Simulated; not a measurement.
# Dielectric function of BaZrO₃

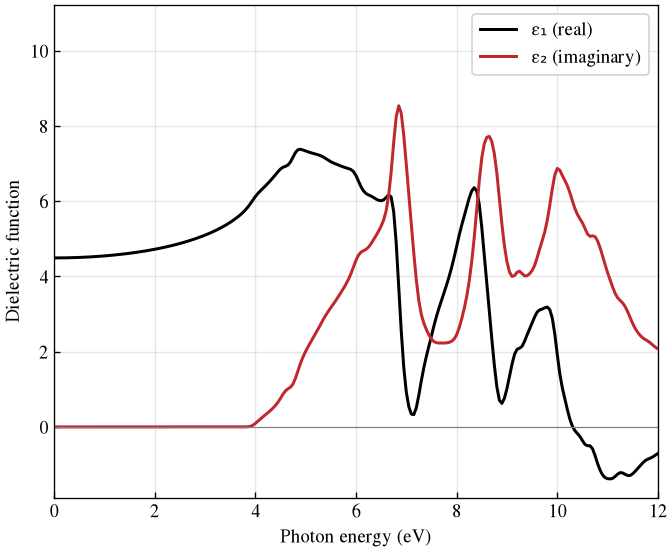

BaZrO₃, cubic, space group Pm3̄m (No. 221); a = 4.191 Å. The program computed the response with r²SCAN, for independent particles, on a mesh of 6 × 6 × 6 k-points, with Gaussian lines of 0.17 eV full width.

With the ions held still, the dielectric constant at zero frequency is 4.49; its root, 2.12, is the refractive index between the lattice vibrations and the gap. ε₂ is largest at 6.8 eV, where it reaches 8.54, with further clear peaks at 8.6 and 10.0 eV. ε₁ turns negative at 10.3 eV. The smallest vertical gap on the mesh is 3.97 eV.

Small bumps, above all near the onset, can be left over from the k-mesh. The attraction between electron and hole is left out; it would move strength to lower energies. Local fields are left out too. r²SCAN as a rule gives too small a gap, so direct absorption probably starts at a higher energy in the real crystal.

Cost of the run (SCF and optical response, r2SCAN, BaZrO3, 5 atoms, k-mesh 5×5×5, cutoff 500 eV, dense mesh 6×6×6): 64 s of wall time on 2 threads of Arm Neoverse V1, shared host.
